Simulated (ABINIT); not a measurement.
# KF (Pm-3m): G0W0 in ABINIT against the screening cutoff in the self-energy

Aim: move the screening cutoff in the self-energy of a G0W0 run on KF (Pm-3m) over a wide range.

Main program and level: ABINIT 10.8.3; LDA and many-body steps on it, plane waves.

**1. The starting structure**

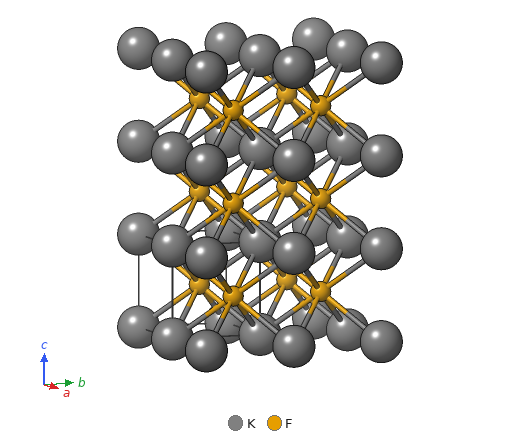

Start, viewed slightly off an axis; potassium grey, fluorine orange. 2×2×3 cells are drawn. Some periodic images of atoms are drawn too.

Coordinates:

```cif
data_structure
_symmetry_space_group_name_H-M 'P 1'
_symmetry_Int_Tables_number 1
_cell_length_a 3.2590
_cell_length_b 3.2590
_cell_length_c 3.2590
_cell_angle_alpha 90.000
_cell_angle_beta 90.000
_cell_angle_gamma 90.000
_cell_volume 34.61
loop_
_atom_site_label
_atom_site_type_symbol
_atom_site_fract_x
_atom_site_fract_y
_atom_site_fract_z
_atom_site_occupancy
K1 K 0.00000 0.00000 0.00000 1
F2 F 0.50000 0.50000 0.50000 1
```

The cell and positions are those that the Materials Project relaxed with its own functionals (PBE, PBE+U or r2SCAN), kept fixed. This is not the form that KF usually takes at ambient conditions.

**2. Screening, 4×4×4 mesh, 86 bands, screening to 176.9 eV**

This step: ABINIT 10.8.3; RPA screening on LDA, plane waves, norm-conserving pseudopotentials.

The RPA dielectric matrix is built and inverted for each q.

Contents of run.abi:

```
acell 3*1.0 Angstrom
rprim 
  3.258955000000 0.000000000000 0.000000000000
  0.000000000000 3.258955000000 0.000000000000
  0.000000000000 0.000000000000 3.258955000000
ntypat 2
znucl 19 9
natom 2
typat 1 2
xred 
  0.000000000000 0.000000000000 0.000000000000
  0.500000000000 0.500000000000 0.500000000000
pp_dirpath "pseudos"
pseudos "K.upf, F.upf"
ecut 36
ngkpt 4 4 4
nshiftk 1
shiftk 0 0 0
kptopt 1
chksymbreak 0
istwfk *1
occopt 1
irdwfk 1
optdriver 3
nband 86
ecuteps 6.5
inclvkb 2
awtr 1
symchi 1
indata_prefix "in"
outdata_prefix "out"
tmpdata_prefix "tmp"
```

Run with:

```console
$ OMP_NUM_THREADS=1 mpirun -n 4 abinit run.abi > log
```

What it wrote:

```text
.Version 10.8.3 of ABINIT. v10.8.2 released Aug 2026.

 Symmetries : space group Pm -3 m (#221); Bravais cP (primitive cubic)
[... echo of the input left out ...]
== DATASET  1 ==================================================================
-   mpi_nproc: 4, omp_nthreads: 1 (-1 if OMP is not activated)

--- !DatasetInfo
iteration_state: {dtset: 1, }
dimensions: {natom: 2, nkpt: 10, mband: 86, nsppol: 1, nspinor: 1, nspden: 1, mpw: 2469, }
cutoff_energies: {ecut:  36.0, pawecutdg:  -1.0, }
electrons: {nelect:   1.60000000E+01, charge:   0.00000000E+00, occopt:   1.00000000E+00, tsmear:   1.00000000E-02, }

 SCREENING: Calculation of the susceptibility and dielectric matrices

 Based on a program developped by R.W. Godby, V. Olevano, G. Onida, and L. Reining.
 Incorporated in ABINIT by V. Olevano, G.-M. Rignanese, and M. Torrent.
.Using double precision arithmetic ; gwpc =  8

[... cell and pseudopotentials left out ...]
--------------------------------------------------------------------------------

 ==== K-mesh for the wavefunctions ====
 Number of points in the irreducible wedge :    10
[... list of points left out ...]
 Together with 48 symmetry operations and time-reversal symmetry
 yields    64 points in the full Brillouin Zone.

 ==== Q-mesh for the screening function ====
 Number of points in the irreducible wedge :    10
[... list of points left out ...]
 Together with 48 symmetry operations and time-reversal symmetry
 yields    64 points in the full Brillouin Zone.

 setmesh: FFT mesh size selected  =    24x   24x   24
          total number of points  =        13824

 vcoul_init : cutoff-mode = AUXILIARY_FUNCTION
 q-points for optical limit:   1
     1)      0.000010    0.000020    0.000030

- screening: taking advantage of time-reversal symmetry
- Maximum band index for partially occupied states nbvw = 8
- Remaining bands to be divided among processors   nbcw = 78
- Number of bands treated by each node ~19

 Number of electrons calculated from density =   16.0000; Expected =   16.0000
 average of density, n =  0.068500
 r_s =    1.5161
 omega_plasma =   25.2464 [eV]

 calculating chi0 at frequencies [eV] :
  1    0.000000E+00    0.000000E+00
  2    0.000000E+00    2.524642E+01

--------------------------------------------------------------------------------
  q-point number  1        q = ( 0.000000, 0.000000, 0.000000) [r.l.u.]
--------------------------------------------------------------------------------
[... chi0 elements left out ...]
 For q-point:  0.000010 0.000020 0.000030
  dielectric constant =   2.1027
  dielectric constant without local fields =   2.3162

  Average fulfillment of the sum rule on Im[epsilon] for q-point    1 :     64.80  [%]
[... wings left out ...]
  q-point number  2        q = ( 0.250000, 0.000000, 0.000000) [r.l.u.]
--------------------------------------------------------------------------------
[... chi0 elements left out ...]
  Average fulfillment of the sum rule on Im[epsilon] for q-point    2 :     75.32  [%]

 [... 8 further q-points ...]
```

Run time: 12 s. Hardware: 4 MPI ranks of Arm Neoverse V2, shared host; peak memory 0.58 GiB.

Numbers from this step:

| Quantity | Value |
| --- | --- |
| ε∞ with local fields, on this mesh, along the program's q direction | 2.103 |
| the same without local fields | 2.316 |
| plasma frequency | 25.25 eV |
| plane waves in the screening matrix | 179 |

Local fields lower ε∞ by 9 %. On a Γ-centred mesh this coarse the value itself is usually too large, while a short band sum pulls it down.

**3. 0.7 Ha**

This step: G0W0 on LDA, plane waves, norm-conserving pseudopotentials.

run.abi: that of step 2 with these lines changed.

```diff
@@ -23,8 +23,17 @@
 irdwfk 1
-optdriver 3
+optdriver 4
 nband 86
-ecuteps 6.5
-inclvkb 2
-awtr 1
-symchi 1
+gwcalctyp 0
+ecutsigx 36
+symsigma 1
+nkptgw 2
+kptgw 
+  0.5000000000 0.5000000000 0.0000000000
+  0.0000000000 0.0000000000 0.0000000000
+bdgw 
+  6 10
+  6 11
+ecuteps 0.7
+irdscr 1
+ppmodel 1
 indata_prefix "in"
```

What it wrote:

```text
.Version 10.8.3 of ABINIT. v10.8.2 released Aug 2026.

 Symmetries : space group Pm -3 m (#221); Bravais cP (primitive cubic)
[... echo of the input left out ...]
== DATASET  1 ==================================================================
-   mpi_nproc: 4, omp_nthreads: 1 (-1 if OMP is not activated)

--- !DatasetInfo
iteration_state: {dtset: 1, }
dimensions: {natom: 2, nkpt: 10, mband: 86, nsppol: 1, nspinor: 1, nspden: 1, mpw: 2469, }
cutoff_energies: {ecut:  36.0, pawecutdg:  -1.0, }
electrons: {nelect:   1.60000000E+01, charge:   0.00000000E+00, occopt:   1.00000000E+00, tsmear:   1.00000000E-02, }

 SIGMA: Calculation of the GW corrections

 Based on a program developped by R.W. Godby, V. Olevano, G. Onida, and L. Reining.
 Incorporated in ABINIT by V. Olevano, G.-M. Rignanese, and M. Torrent.
.Using double precision arithmetic ; gwpc =  8

[... cell and pseudopotentials left out ...]
--------------------------------------------------------------------------------

 ==== K-mesh for the wavefunctions ====
 Number of points in the irreducible wedge :    10
[... list of points left out ...]
 Together with 48 symmetry operations and time-reversal symmetry
 yields    64 points in the full Brillouin Zone.

 ==== Q-mesh for screening function ====
 Number of points in the irreducible wedge :    10
[... list of points left out ...]
 Together with 48 symmetry operations and time-reversal symmetry
 yields    64 points in the full Brillouin Zone.

 vcoul_init : cutoff-mode = AUXILIARY_FUNCTION
 q-points for optical limit:   1
     1)      0.000010    0.000020    0.000030
 setmesh: FFT mesh size selected  =    36x   36x   36
          total number of points  =        46656

 Number of electrons calculated from density =   16.0000; Expected =   16.0000
 average of density, n =  0.068500
 r_s =    1.5161
 omega_plasma =   25.2464 [eV]

 === KS Band Gaps ===
  >>>> For spin  1
   Minimum direct gap =   5.9874 [eV], located at k-point      :   0.0000  0.0000  0.0000
   Fundamental gap    =   5.9367 [eV], Top of valence bands at :   0.5000  0.5000  0.0000
                                       Bottom of conduction at :   0.0000  0.0000  0.0000
 SIGMA fundamental parameters:
 PLASMON POLE MODEL  1
 number of plane-waves for SigmaX                 2469
 number of plane-waves for SigmaC and W              7
 number of plane-waves for wavefunctions          2469
 number of bands                                    86
 number of independent spin polarizations            1
 number of spinorial components                      1
 number of k-points in IBZ                          10
 number of q-points in IBZ                          10
 number of symmetry operations                      48
 number of k-points in BZ                           64
 number of q-points in BZ                           64
 number of frequencies for dSigma/dE                 9
 frequency step for dSigma/dE [eV]                0.25
 number of omega for Sigma on real axis              0
 max omega for Sigma on real axis  [eV]           0.00
 zcut for avoiding poles [eV]                     0.10

 EPSILON^-1 parameters (SCR file):
 dimension of the eps^-1 matrix on file            179
 dimension of the eps^-1 matrix used                 7
 number of plane-waves for wavefunctions          2469
 number of bands                                    86
 number of q-points in IBZ                          10
 number of frequencies                               2
 number of real frequencies                          1
 number of imag frequencies                          1

 matrix elements of self-energy operator (all in [eV])

 Perturbative Calculation

--- !SelfEnergy_ee
iteration_state: {dtset: 1, }
kpoint     : [   0.500,    0.500,    0.000, ]
spin       : 1
KS_gap     :    8.292
QP_gap     :   15.390
Delta_QP_KS:    7.098
data: !SigmaeeData |
     Band     E0 <VxcDFT>   SigX SigC(E0)      Z dSigC/dE  Sig(E)    E-E0       E
        6   0.146 -20.671 -28.402   2.901   0.886  -0.129 -24.948  -4.278  -4.132
        7   0.146 -20.671 -28.402   2.901   0.886  -0.129 -24.948  -4.278  -4.132
        8   0.768 -21.873 -29.688   2.904   0.887  -0.128 -26.229  -4.356  -3.588
        9   9.060 -11.169  -5.336  -2.794   0.902  -0.109  -8.428   2.742  11.802
       10   9.526 -10.662  -4.631  -2.895   0.901  -0.110  -7.838   2.824  12.351

--- !SelfEnergy_ee
iteration_state: {dtset: 1, }
kpoint     : [   0.000,    0.000,    0.000, ]
spin       : 1
KS_gap     :    5.987
QP_gap     :   12.340
Delta_QP_KS:    6.352
data: !SigmaeeData |
     Band     E0 <VxcDFT>   SigX SigC(E0)      Z dSigC/dE  Sig(E)    E-E0       E
        6   0.717 -21.747 -29.513   2.889   0.887  -0.127 -26.073  -4.326  -3.609
        7   0.717 -21.747 -29.513   2.889   0.887  -0.127 -26.073  -4.326  -3.609
        8   0.717 -21.747 -29.513   2.889   0.887  -0.127 -26.073  -4.326  -3.609
        9   6.705 -10.046  -4.987  -2.814   0.902  -0.108  -8.020   2.026   8.731
       10   8.882 -10.760  -4.750  -2.854   0.901  -0.109  -7.915   2.845  11.727
       11   8.882 -10.760  -4.750  -2.854   0.901  -0.109  -7.915   2.845  11.727

== END DATASET(S) ==============================================================
================================================================================

 -outvars: echo values of variables after computation  --------
           etotal      0.0000000000E+00
            nband          86
             nkpt          10
          spgroup         221
 [... the other variables as echoed above ...]

 Calculation completed.
```

Run time: 2.3 s. Hardware: 4 MPI ranks; peak memory 0.13 GiB.

This step gave:

```yaml
g0w0_gap_on_the_points_computed: 12.32 eV
starting_gap_on_the_mesh: 5.937 eV
k_of_the_valence_top: 0.5, 0.5, 0
k_of_the_conduction_bottom: 0, 0, 0
z_at_the_valence_top: 0.887
z_at_the_conduction_bottom: 0.902
least_direct_g0w0_gap_on_the_computed_points: 12.34 eV
```

**4. 1.3 Ha**

run.abi: that of step 3 with these lines changed.

```diff
@@ -35,3 +35,3 @@
   6 11
-ecuteps 0.7
+ecuteps 1.3
 irdscr 1
```

What it wrote:

```text
.Version 10.8.3 of ABINIT. v10.8.2 released Aug 2026.

 Symmetries : space group Pm -3 m (#221); Bravais cP (primitive cubic)
[... echo of the input left out ...]
== DATASET  1 ==================================================================
-   mpi_nproc: 4, omp_nthreads: 1 (-1 if OMP is not activated)

--- !DatasetInfo
iteration_state: {dtset: 1, }
dimensions: {natom: 2, nkpt: 10, mband: 86, nsppol: 1, nspinor: 1, nspden: 1, mpw: 2469, }
cutoff_energies: {ecut:  36.0, pawecutdg:  -1.0, }
electrons: {nelect:   1.60000000E+01, charge:   0.00000000E+00, occopt:   1.00000000E+00, tsmear:   1.00000000E-02, }

 SIGMA: Calculation of the GW corrections

 Based on a program developped by R.W. Godby, V. Olevano, G. Onida, and L. Reining.
 Incorporated in ABINIT by V. Olevano, G.-M. Rignanese, and M. Torrent.
.Using double precision arithmetic ; gwpc =  8

[... cell and pseudopotentials left out ...]
--------------------------------------------------------------------------------

 ==== K-mesh for the wavefunctions ====
 Number of points in the irreducible wedge :    10
[... list of points left out ...]
 Together with 48 symmetry operations and time-reversal symmetry
 yields    64 points in the full Brillouin Zone.

 ==== Q-mesh for screening function ====
 Number of points in the irreducible wedge :    10
[... list of points left out ...]
 Together with 48 symmetry operations and time-reversal symmetry
 yields    64 points in the full Brillouin Zone.

 vcoul_init : cutoff-mode = AUXILIARY_FUNCTION
 q-points for optical limit:   1
     1)      0.000010    0.000020    0.000030
 setmesh: FFT mesh size selected  =    36x   36x   36
          total number of points  =        46656

 Number of electrons calculated from density =   16.0000; Expected =   16.0000
[...]
number of omega for Sigma on real axis              0
 max omega for Sigma on real axis  [eV]           0.00
 zcut for avoiding poles [eV]                     0.10

 EPSILON^-1 parameters (SCR file):
 dimension of the eps^-1 matrix on file            179
 dimension of the eps^-1 matrix used                19
 number of plane-waves for wavefunctions          2469
 number of bands                                    86
 number of q-points in IBZ                          10
 number of frequencies                               2
 number of real frequencies                          1
 number of imag frequencies                          1

 matrix elements of self-energy operator (all in [eV])

 Perturbative Calculation

--- !SelfEnergy_ee
iteration_state: {dtset: 1, }
kpoint     : [   0.500,    0.500,    0.000, ]
spin       : 1
KS_gap     :    8.292
QP_gap     :   14.297
Delta_QP_KS:    6.005
data: !SigmaeeData |
     Band     E0 <VxcDFT>   SigX SigC(E0)      Z dSigC/dE  Sig(E)    E-E0       E
        6   0.146 -20.671 -28.402   3.556   0.855  -0.170 -24.240  -3.569  -3.423
        7   0.146 -20.671 -28.402   3.556   0.855  -0.170 -24.240  -3.569  -3.423
        8   0.768 -21.873 -29.688   3.647   0.855  -0.170 -25.436  -3.563  -2.795
[...]
--- !SelfEnergy_ee
iteration_state: {dtset: 1, }
kpoint     : [   0.000,    0.000,    0.000, ]
spin       : 1
KS_gap     :    5.987
QP_gap     :   11.178
Delta_QP_KS:    5.191
data: !SigmaeeData |
     Band     E0 <VxcDFT>   SigX SigC(E0)      Z dSigC/dE  Sig(E)    E-E0       E
[...]
10   8.882 -10.760  -4.750  -3.114   0.893  -0.120  -8.173   2.586  11.469
       11   8.882 -10.760  -4.750  -3.114   0.893  -0.120  -8.173   2.586  11.469

== END DATASET(S) ==============================================================
================================================================================

 -outvars: echo values of variables after computation  --------
           etotal      0.0000000000E+00
            nband          86
             nkpt          10
          spgroup         221
 [... the other variables as echoed above ...]

 Calculation completed.
```

Run time: 2.3 s. Hardware: 4 MPI ranks; peak memory 0.13 GiB; 8.9 s of CPU time.

Numbers from this step:

```yaml
g0w0_gap_on_the_points_computed: 11.14 eV
starting_gap_on_the_mesh: 5.937 eV
k_of_the_valence_top: 0.5, 0.5, 0
k_of_the_conduction_bottom: 0, 0, 0
z_at_the_valence_top: 0.855
z_at_the_conduction_bottom: 0.894
least_direct_g0w0_gap_on_the_computed_points: 11.18 eV
```

**5. 2.3 Ha**

The self-energy is evaluated for the states that the input lists, and the levels follow from it, in one-shot runs by the linearised quasiparticle equation.

run.abi: that of step 4 with these lines changed.

```diff
@@ -35,3 +35,3 @@
   6 11
-ecuteps 1.3
+ecuteps 2.3
 irdscr 1
```

What it wrote:

```text
.Version 10.8.3 of ABINIT. v10.8.2 released Aug 2026.

 Symmetries : space group Pm -3 m (#221); Bravais cP (primitive cubic)
[... echo of the input left out ...]
== DATASET  1 ==================================================================
-   mpi_nproc: 4, omp_nthreads: 1 (-1 if OMP is not activated)

--- !DatasetInfo
iteration_state: {dtset: 1, }
dimensions: {natom: 2, nkpt: 10, mband: 86, nsppol: 1, nspinor: 1, nspden: 1, mpw: 2469, }
cutoff_energies: {ecut:  36.0, pawecutdg:  -1.0, }
[...]
Band     E0 <VxcDFT>   SigX SigC(E0)      Z dSigC/dE  Sig(E)    E-E0       E
[...]
10   8.882 -10.760  -4.750  -3.200   0.890  -0.123  -8.257   2.502  11.385
       11   8.882 -10.760  -4.750  -3.200   0.890  -0.123  -8.257   2.502  11.385

== END DATASET(S) ==============================================================
================================================================================

 -outvars: echo values of variables after computation  --------
           etotal      0.0000000000E+00
            nband          86
             nkpt          10
          spgroup         221
 [... the other variables as echoed above ...]

 Calculation completed.
```

Wall time 2.8 s (4 MPI ranks); peak memory 0.14 GiB.

Numbers from this step:

| Item | Value |
| --- | --- |
| G0W0 gap on the points computed | 10.56 eV |
| starting gap on the mesh | 5.937 eV |
| k of the valence top | 0.5, 0.5, 0 |
| k of the conduction bottom | 0, 0, 0 |
| least direct G0W0 gap on the computed points | 10.60 eV |

The gap on the mesh goes from 5.94 eV to 10.56 eV, a correction of +4.62 eV.

(Continued in part 2 of 2.)

[Paths, hosts, dates, memory and timing lines, banners, echoed tables and standing remarks are left out of the program output.]

[Logs are printed without paths, hosts, clocks, repeated set-up lines and the standing remarks that a program may print on its own settings, such as how far it seeks lower states.]

[Runs of the session that timed out or met a known fault of the program may be left out.]

[Hosts, paths, dates, database ids (printed as entryN), source tags and the programs' standing remarks are cut or masked in the printed files.]

[G0W0 gaps are taken among the corrected bands and points alone; a level outside them can change the order at an edge.]

[Where the unnamed code stands beside ABINIT at settings called matched, ABINIT's density can come from a denser mesh and the files from another edition; pairs whose starting gaps differed by over 0.03 eV were left out, so agreement reads better than it is.]
